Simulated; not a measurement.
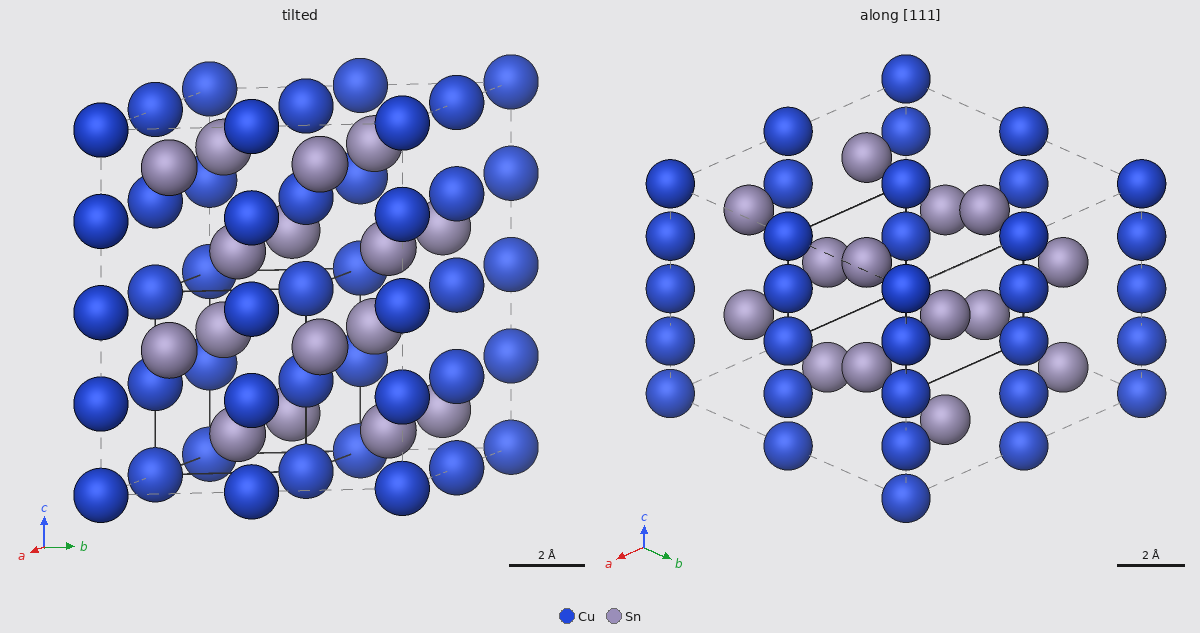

A spheres-only rendering, viewed slightly off an axis and along [111]. The solid frame is a single conventional unit cell within a 2×2×2 block.

Give a description of the structure.

- The structure is one of CuSn.
- Space group P6_3/mmc (No. 194), lattice primitive hexagonal.
- The arrangement is known as nickel arsenide (NiAs) type.
- Counting shared atoms by their share gives 2 Cu, 2 Sn, or 4 atoms.
- Cu bonds to six Sn and two Cu in a distorted cubic arrangement (about 2.7 Å to Sn, 2.5 Å to Cu). Each Sn has six Cu at about 2.7 Å.

Its origin is a structure as deposited in the Crystallography Open Database. Earlier steps of the study, as a rule a relaxation of our own, may have changed the cell and positions, so they can lie some per cent off the listed ones. The program was used for an electronic-structure calculation on it.

A run of the PBEsol single point behind this (4 atoms in its input) needed 11 min of wall time on one thread of Intel Xeon 6975P-C (Granite Rapids), with a peak memory of 1.2 GiB. The host was shared, so the time is rough. The program was a development build.
